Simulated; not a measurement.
**Formation energy and levels of the interstitial Na_i (void) in ZnSe (F-43m)**

Charge states of Na_i (void) in ZnSe (F-43m), set against the band edges. Model: a cell of 54 host atoms with 1 Na put in.

Calculated with an electronic-structure code; place-levels on r2SCAN runs: charge-transition levels and formation energies with image-charge correction and potential alignment at the atomic sites; PAW set soft_1.

## (1) The structure

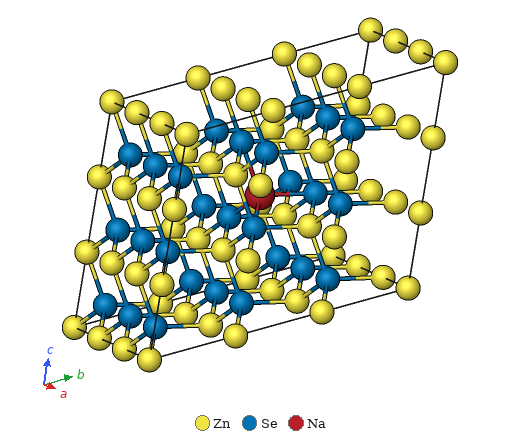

The cell as given, slightly off an axis (zinc yellow, selenium blue, sodium red). Bonds to atoms that aren't drawn are left out. Some periodic images of atoms are drawn too.

The cell holds 55 atoms: 27 Zn, 27 Se and 1 Na. Cell: a = 12.017 Å, b = 12.017 Å, c = 12.017 Å, α = 60.0°, β = 60.0°, γ = 60.0°. It derives from ZnSe (space group F-43m). Nearest the centre at fractional (0.167, 0.833, 0.833): Na55 at 0.00 Å, Se36 at 2.45 Å, Se18 at 2.45 Å, Se6 at 2.45 Å, Se14 at 2.45 Å, Zn35 at 2.83 Å, Zn31 at 2.83 Å, Zn23 at 2.83 Å.

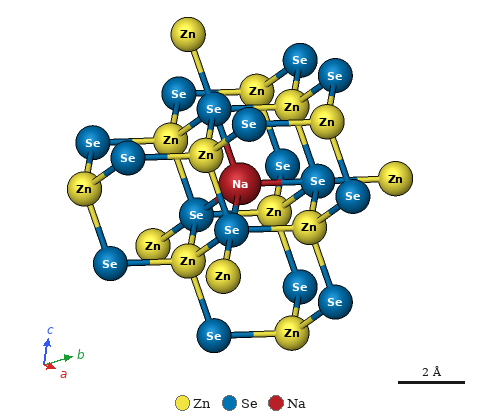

The atoms within 5 Å of the centre.

Screening for the image-charge correction: ε∞ = 7.48, ε0 = 10.54, computed on the host (DFPT, PBEsol, on the r2SCAN cell), and a cell off the functional's own equilibrium shifts the ionic part.

The cell's shortest repeat is 12.0 Å.

## (2) What was run first

Levels follow from differences of total energies between charge states, each relaxed by itself.

Each atom starts 0.05 Å or so off its site in a random direction: a symmetric start keeps its symmetry, and would miss off-centre moves and Jahn–Teller distortions. Forces are taken at one point at (¼, ¼, ¼). The cell holds 1 electron fewer than the neutral one, with a uniform background that keeps it neutral on the whole.

The sampling was tested on the host first: at the k-points planned (1x1x1 shifted 0.25 0.25 0.25) its energy lies 0.060 eV an atom from the dense-mesh value, so the final energies take a denser sampling.

One of the inputs; charge, spin and start change from state to state.

qp1.relax/input.yaml reads:

```yaml
crystal:
  lattice:
    - [0.0, 8.4973275, 8.4973275]
    - [8.4973275, 0.0, 8.4973275]
    - [8.4973275, 8.4973275, 0.0]
  atoms:
    - { symbol: Zn, position: [0.0, 0.0, 0.0] }
    - { symbol: Se, position: [0.08333333, 0.08333333, 0.08333333] }
[... 1 atom line left out ...]
    - { symbol: Se, position: [0.08333333, 0.08333333, 0.41666667] }
    - { symbol: Zn, position: [0.0, 0.0, 0.66666667] }
    - { symbol: Se, position: [0.08333333, 0.08333333, 0.75] }
[... 1 atom line left out ...]
    - { symbol: Se, position: [0.08333333, 0.41666667, 0.08333333] }
[... 4 atom lines left out ...]
    - { symbol: Zn, position: [0.0, 0.66666667, 0.0] }
    - { symbol: Se, position: [0.08333333, 0.75, 0.08333333] }
[... 3 atom lines left out ...]
    - { symbol: Se, position: [0.08333333, 0.75, 0.75] }
[... 3 atom lines left out ...]
    - { symbol: Se, position: [0.41666667, 0.08333333, 0.41666667] }
    - { symbol: Zn, position: [0.33333333, 0.0, 0.66666667] }
    - { symbol: Se, position: [0.41666667, 0.08333333, 0.75] }
[... 1 atom line left out ...]
    - { symbol: Se, position: [0.41666667, 0.41666667, 0.08333333] }
[... 3 atom lines left out ...]
    - { symbol: Se, position: [0.41666667, 0.41666667, 0.75] }
    - { symbol: Zn, position: [0.33333333, 0.66666667, 0.0] }
[... 2 atom lines left out ...]
    - { symbol: Se, position: [0.41666667, 0.75, 0.41666667] }
    - { symbol: Zn, position: [0.33333333, 0.66666667, 0.66666667] }
    - { symbol: Se, position: [0.41666667, 0.75, 0.75] }
[... 5 atom lines left out ...]
    - { symbol: Se, position: [0.75, 0.08333333, 0.75] }
[... 7 atom lines left out ...]
    - { symbol: Se, position: [0.75, 0.75, 0.08333333] }
[... 4 atom lines left out ...]
    - { symbol: Na, position: [0.166667, 0.833333, 0.833333] }
  host:
    repeats: [3, 3, 3]
    atoms:
      - { symbol: Zn, position: [0.0, 0.0, 0.0] }
      - { symbol: Se, position: [0.25, 0.25, 0.25] }
total_charge: 1
basis:
  ecutwfc: 500
  xc_grid: 2
hamiltonian:
  xc: r2scan
  pseudopotentials: { kind: paw, paw: { folder: soft_1 } }
kpoints:
  mp_grid: { grid: [1, 1, 1], shift: [0.25, 0.25, 0.25] }
scf:
  occupations: { method: fixed }
  max_iter: 80
output:
  forces: true
  charged_corrections:
    epsilon: 7.48
    static_epsilon: 10.54
    defect_position: [0.166667, 0.833333, 0.833333]
relax:
  f_tol: 0.02
  max_steps: 80
  random_displacement: { amplitude: 0.05, seed: 9301 }
checkpoint:
  write: "../qp1.relax.run"
  compress: false
  write_wavefunctions: true
  write_every: 100000
```

Run with:

```bash
> dft run input.yaml --threads 4 --pin off --max-ram 15073MiB --backend cpu --events-out ev --progress --plain --runs-dir out
```

The relaxed structure is kept and the sampling changed to a 2×2×2 shifted mesh.

The run of this state that the levels use, under r2SCAN:

qp1.point/input.yaml reads:

```yaml
crystal:
  checkpoint: "../qp1.relax.run"
  host: checkpoint
total_charge: 1
basis:
  ecutwfc: 500
  xc_grid: 2
hamiltonian:
  xc: r2scan
  pseudopotentials: { kind: paw, paw: { folder: soft_1 } }
kpoints:
  mp_grid: { grid: [2, 2, 2], shift: [0.5, 0.5, 0.5] }
scf:
  occupations: { method: fermi_dirac, width: 0.01 }
  max_iter: 80
output:
  forces: true
  eigenvalues: true
  charged_corrections:
    epsilon: 7.48
    static_epsilon: 10.54
    defect_position: [0.166667, 0.833333, 0.833333]
  eigenstates: { localisation: true }
  populations: true
  band_densities: [{ bands: [v1, v1] }, { bands: [c1, c1] }]
  write_density: true
  write_potential: true
  volumetric_format: npy
checkpoint:
  read: "../qp1.relax.run"
  write: "../qp1.point.run"
  compress: false
  write_wavefunctions: false
  write_every: 100000
```

Relaxations under r2SCAN at one point at (¼, ¼, ¼); times on 4 threads of Arm Neoverse V1, shared host:

```csv
charge,moment (μB),occupations,outcome,steps,largest displacement against the far atoms (Å),time
0,1,fixed,converged,9,0.12,18 min
+1,0,fixed,converged,5,0.12,5.9 min
```

Single points under r2SCAN at a 2×2×2 shifted mesh; times on 4 threads of Arm Neoverse V1, shared host:

```csv
charge,moment (μB),occupations,outcome,time
0,1,fermi-dirac,converged,17 min
+1,0,fermi-dirac,converged,6.1 min
```

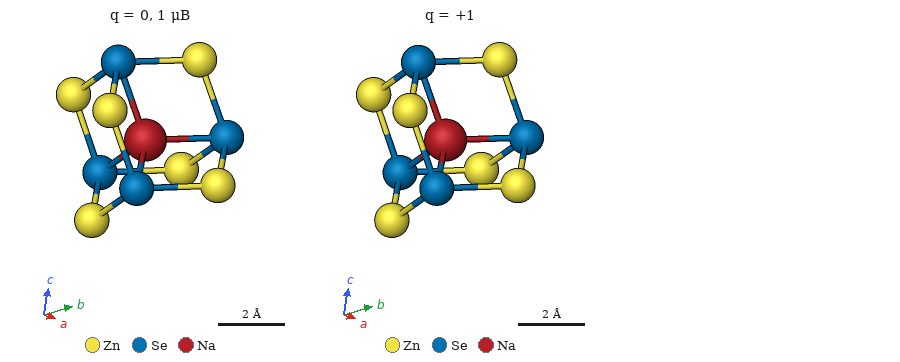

The structures near the centre after relaxation with r2SCAN, by charge.

Distances (Å) from Na55 to the nearest atoms after relaxation with r2SCAN:

```csv
charge,moment (μB),1.,2.,3.,4.,5.,6.
0,1,Se 2.56,Se 2.56,Se 2.56,Se 2.57,Zn 2.93,Zn 2.93
+1,0,Se 2.55,Se 2.55,Se 2.55,Se 2.56,Zn 2.94,Zn 2.94
```

## (3) Levels against the band edges, r2SCAN

A charged cell interacts with its images and the background, and its potential has another zero than the host's. place-levels removes the first by a point-charge model, screened by the static dielectric constant since the ions have relaxed around the charge, and the second by comparing potentials at atoms far from the defect.

The host is a run of the defect-free crystal in the same cutoffs, grids and k-points, so that basis and sampling errors cancel in part in the differences. The host is run in a cell of 2 atoms on a matching mesh. Its band edges are searched through the zone by a band path, so the gap is smaller than, or equal to, that on the mesh. Chemical potentials are energies per atom of Na (bcc), run with the same functional and cutoff.

levels.point.yaml reads:

```yaml
host:
  run: host.point.run
states: [q0_M1.point.run, qp1.point.run]
geometry_from:
  q0_M1.point.run: q0_M1.relax.run
  qp1.point.run: qp1.relax.run
  host.point.run: host.relax.run
chemical_potentials:
  Na:
    energy: -1488.616329
    dataset: <sha256 of the dataset>
epsilon: 7.48
static_epsilon: 10.54
vertical:
  - { from: qp1.point.run, to: qp1.point_neutral.run }
```

Run with:

```bash
> dft place-levels levels.point.yaml -- --threads 4 --pin off --max-ram 15073MiB
```

Numbers of over 12 decimals in the logs are rounded to 6 here.

The log of the run:

```text
[... repeated set-up lines and file paths are left out, and long positions are rounded to six places ...]
(+1/0) 1.862 eV above the valence edge (+2.787 eV without the band-filling correction), 0.000 eV under the conduction edge
formation energy of charge +1: -0.769 eV with the Fermi level at the valence edge
formation energy of charge 0: +1.093 eV with the Fermi level at the valence edge
vertical +1 to 0: no energy, since no alignment is typed
  the change from vertical[0].from (qp1.point.run) to vertical[0].to (qp1.point_neutral.run): by its potential at epsilon 7.48 it stands at 0.168 0.834 0.834, with an rms radius of about 5.7 Å (3.3 3.3 3.3 Å across the planes of the cell's vectors); [...]
  edges by r2scan, gap 1.862 eV; the host is sampled to repeats of 24.03 Å
  the defect's cells are sampled to repeats of 24.03 Å, like sampling
  charge +1: -239244.5615 eV with its correction of +0.281 eV, at epsilon 10.54, aligned at sites: +0.0971 eV, mean over 24 atomic sites at or beyond 6.01 Å from the defect at [0.1667, 0.8333, 0.8333], with +0.000000 for the charge's moments and without [...]
  charge 0: +0.000 eV for its dipole among its images, +0.000 omitted
  states[0] (q0_M1.point.run): levels filled in part (TS 0.006 eV): its energy is of no whole electron's
  of states[1] (qp1.point.run): it parts from the run at its places by a charge that spreads by about 3.3 Å along one vector (1.7 Å or more is wide), by its potential at epsilon 7.48, taken for that of held ions (one typed too small widens it), where the cell [...]
  of states[0] (q0_M1.point.run): a band-filling correction moves a carrier to the host's band edge, which changes its energy by -0.924 eV; [...]
  of vertical[0].from (qp1.point.run): it parts from the run at its places by a charge that spreads by about 3.3 Å along one vector (1.7 Å or more is wide), by its potential at epsilon 7.48, taken for that of held ions (one typed too small widens it), where [...]
  vertical[0].to (qp1.point_neutral.run): levels filled in part (TS 0.006 eV): its energy is of no whole electron's
  of vertical[0].to (qp1.point_neutral.run): its moments are held at its close (magnetization.spin_locking), by a field of 0.397 eV a Bohr magneton, and its energy and levels are of the state that this holds: a run that lets them go can end lower; [...]
```

The job ended after 0.23 s (4 threads of Arm Neoverse V1, shared host).

Levels between the charges placed, in eV above the valence top:

```csv
,gap (eV),(+1/0)
r2SCAN,1.86,1.86
```

Corrections by state:

```csv
charge,moment (μB),image terms and alignment (eV),band filling (eV),ε used,"over the lowest of its charge, as the program ranks them, band filling apart (eV)"
+1,0.0,0.281,-,10.54,0.000
0,1.0,0.000,-0.924,-,0.000
```

The charged structures listed were also run neutral, and place-levels reads from each pair, by the potential or the spins, how wide the charge is by which they differ; that can be the carrier of either run.

```csv
charge,rms radius (Å),spread where it is widest against the cell (Å),wide from (Å),reading
+1,5.7,3.27,1.70,wide
```

The neutral runs of these pairs need not share the spin of the lowest neutral state, and very wide values only mean spread over the cell.

From the program's caveats on the states, each cut to its opening words:

- charge +1: it parts from the run at its places by a charge that spreads by about 3.3 Å along one vector (1.7 Å or more is wide), by its potential at epsilon 7.48, taken [...]
- charge 0 (1 μB): a band-filling correction moves a carrier to the host's band edge, which changes its energy by -0.924 eV
- charge 0 (1 μB): its moments are held at its close (magnetization.spin_locking), by a field of 0.396 eV a Bohr magneton, and its energy and levels are of the state that this [...]
- charge 0 (1 μB): flagged: stability check not made

Chemical potentials of the elements' reference phases, run alike. Formation energies (elemental references), with the Fermi level at the valence top and at the conduction bottom (gap 1.86 eV):

```csv
charge,at valence top (eV),at conduction bottom (eV),correction included (eV)
+1,-0.77,1.09,0.28
0,1.09,1.09,-0.92
```

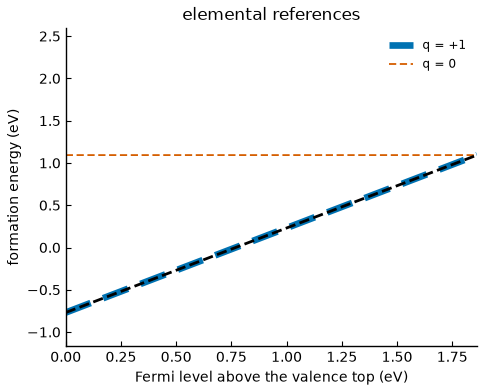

Formation energy against Fermi level; the thick line follows the lowest charge state.

Charge transition levels, in eV, zero at the valence-band top of the host:

```csv
,conduction bottom,valence top
Na_i (void),1.86,0.00
```

```csv
,level,energy (eV)
Na_i (void),(+1/0),1.86
```

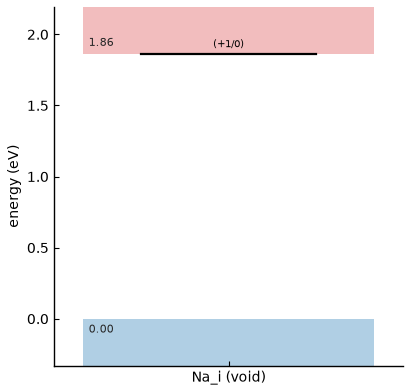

Charge transition levels. Shaded: valence and conduction bands.

## (4) Results

```
gap of the host                                                             : 1.86 eV (r2SCAN)
level (plus 1/0)                                                            : 1.86 eV above the valence top, at the conduction bottom (2.79 eV above the valence top without the band-filling term)
lowest of the charges placed, just above the valence top (0.02 eV)          : +1
lowest of the charges placed, just below the conduction bottom (0.02 eV)    : +1
lowest formation energy at mid-gap of the charges run, elemental references : 0.16 eV
```

**Reading.** Of the charges placed (0 and +1), +1 is the lowest from 0.02 eV above the valence top to 0.02 eV below the conduction bottom, a gap of 1.86 eV. Charges above +1 and below 0 were not placed, so these runs say nothing of levels that involve them. States placed: +1 at 0 μB; 0 at 1 μB. Other spin states or structures, where not listed, weren't placed. The program finds carriers beyond a band edge of the host and adds a band-filling term at charge 0 (-0.92 eV); steps to such a charge show no bound level, and a defect level inside a band would be read the same way. Na is taken at its element; compounds, which aren't counted here, bound the chemical potentials and would shift these formation energies. What this leaves open: r2SCAN makes the gap too small and tends to spread out bound carriers.

[Logs are printed without paths, hosts, clocks, repeated set-up lines and the standing remarks that a program may print on its own settings, such as how far it seeks lower states.]

[Hosts, paths, dates, database ids (printed as entryN), source tags and the programs' standing remarks are cut or masked in the printed files.]

[Where a table of states has a column of steps, it counts the stored structures, which are thinned; the runs took as many ionic steps or more.]

[A defect's name tells the site on which it was built; relaxed atoms can leave that site.]

[For some hosts the program warned that the k-mesh of the response run may be too coarse for force constants and the static dielectric constant; such warnings are not shown here.]
